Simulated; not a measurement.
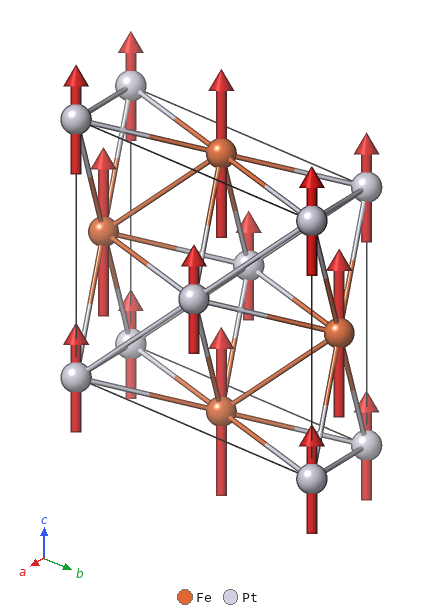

Crystal structure, ball-and-stick style, seen slightly off an axis. The simulation cell is drawn as a box. Arrows are the site magnetic moments above 0.25 μB; longer means larger, and red and blue are up and down (without spin-orbit coupling the axis itself is arbitrary).

This is the state reached for FePt. Results below were computed with DFT PBEsol, scalar-relativistic, plane waves, PAW; the settings were a cutoff energy of 420 eV, k-points on a 22×14×14 grid, Gaussian smearing of 0.15 eV, collinear spins.

### Classify the order and state the moments.

Ferromagnetic (within this cell). Site moments: 2 Fe +2.9 μB and 2 Pt +0.4 μB. The net spin moment of the whole cell is 6.4 μB.

The structure was taken from a structure as deposited in the Crystallography Open Database. Earlier steps of the study may have refined or changed the cell and positions. It went into a calculation with the program.

Timing: the PBEsol single point behind this (4 atoms in its input) took 2.2 min of wall time on 2 threads of Arm Neoverse V2, with a peak memory of 2.2 GiB. The host was shared with other jobs. The program was a development build.
